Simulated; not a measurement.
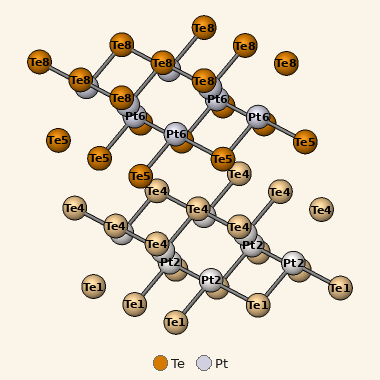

Two computed energy maps of cells of TePt. The picture above is the structure of the first map (first grid point; the lower layer is drawn fainter).

Map 1

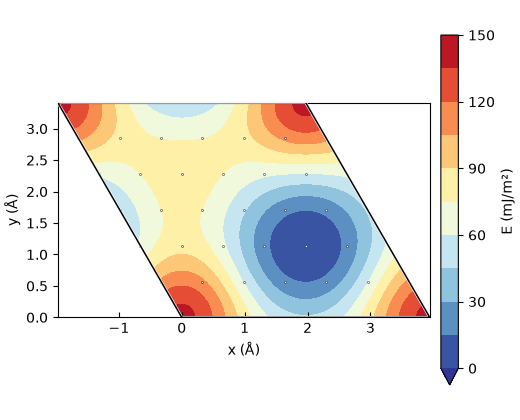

A bilayer of two TePt sheets (8 atoms in the cell). 
- The upper layer of a bilayer is slid over the lower one; relaxed at each slide: nothing; the origin of the map has Te5 above Te4; the distance between the facing planes is held at 3.48 Å.
- Places are given modulo a cell vector. The map is drawn in real space over the plane of the slide.
- The grid has 6 × 6 points; 10 points were computed and 26 follow by symmetry.
- All energies are given in mJ/m² relative to the lowest grid point.
- At a held distance the lowest stacking need not be the one that binds best once the distance relaxes.
- Method: DFT PBE+D3(BJ), scalar-relativistic, plane waves, PAW. Settings: cutoff 420 eV, k-mesh 9×9×1, gaussian smearing 0.1 eV, no spin polarisation.

In the figure: filled contours, dots at the grid points, the outline of one cell of the plane. Between grid points the surface is interpolated.

Map 2

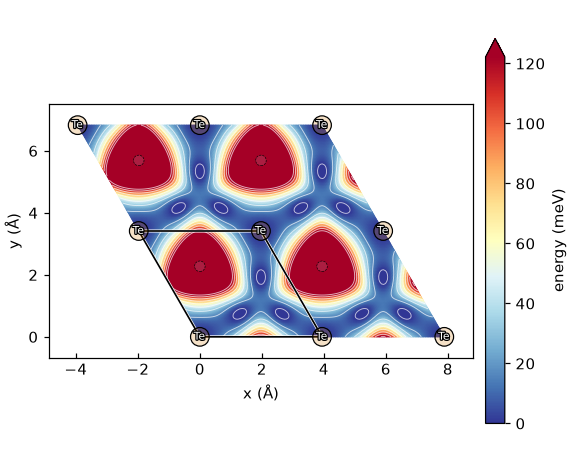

Br on a two-dimensional sheet of TePt (4 atoms of substrate and one adsorbate in a 1 × 1 cell). Br is moved over the surface cell; relaxed at each place: the height of the adsorbate's atoms; substrate rigid; the origin of the map has the adsorbate above Te4. Places are given modulo a cell vector. The map is drawn in real space over the plane of the surface. The scan uses a 6 × 6 grid; 10 points were computed and 26 follow by symmetry. Energies are in meV, from the lowest grid point. With one adsorbate in each 1 × 1 cell, its nearest image is 3.9 Å away, so neighbouring adsorbates interact. Level of theory: DFT PBE+D3(BJ), scalar-relativistic, plane waves, PAW. Settings: cutoff 420 eV, k-mesh 9×9×1, gaussian smearing 0.1 eV, spin-polarised.

In the figure: a smooth colour map with a few white contour lines, labelled circles for the atoms of the top layer and small ones for the second layer, the outline of one cell of the 2 × 2 shown, one colour for all values above the top of the scale. Between grid points the surface is interpolated.

### What does each map show?

Map 1: The lowest grid point is at (4/6, 2/6) of the cell vectors. The highest grid point, (0/6, 0/6) of the cell vectors, lies 139 mJ/m² above the lowest. On the interpolated surface the easiest way out of the lowest well to its copy in the next cell or period passes a barrier of about 79 mJ/m². Facing atoms of the upper layer at the lowest point: Te above Pt of a deeper plane, the Pt behind them above Pt; at the highest: Te above Te, the Pt behind them above Pt.
Map 2: The lowest grid point is at the top site over a surface Te atom, (0/6, 0/6) of the cell vectors. A higher local minimum lies near (2/6, 1/6) of the cell vectors [nearest 1 Te at 2.62 Å] (3.0 meV above the lowest at that grid point). The highest grid point, a threefold hollow over a second-layer Pt atom, (2/6, 4/6) of the cell vectors, lies 368 meV above the lowest. On the interpolated surface the easiest way out of the lowest well to a well of about the same depth near (2/6, 1/6) of the cell vectors [nearest 1 Te at 2.62 Å] passes a barrier of about 8.2 meV. At the lowest point the adsorbate has 1 Te at 2.57 Å as nearest neighbours, at the highest 3 Te at 3.19 Å. Its relaxed height above the top atom is 2.57 Å at the lowest and 2.24 Å at the highest point.

PAW datasets: the set soft_1.

Cost: of two timed runs behind this (inputs of 5 to 8 atoms), the shorter took 5.9 min of wall time and the longer 20 min, on 1 to 2 threads of Arm Neoverse V2 or Intel Xeon 6975P-C (Granite Rapids). Launch command of the longer: `dft run input.yaml --threads 2 --pin off --max-ram 6144MiB --backend cpu --events-out ev --progress --plain --runs-dir out`. The hosts were shared, so the times are rough. The program was a development build.
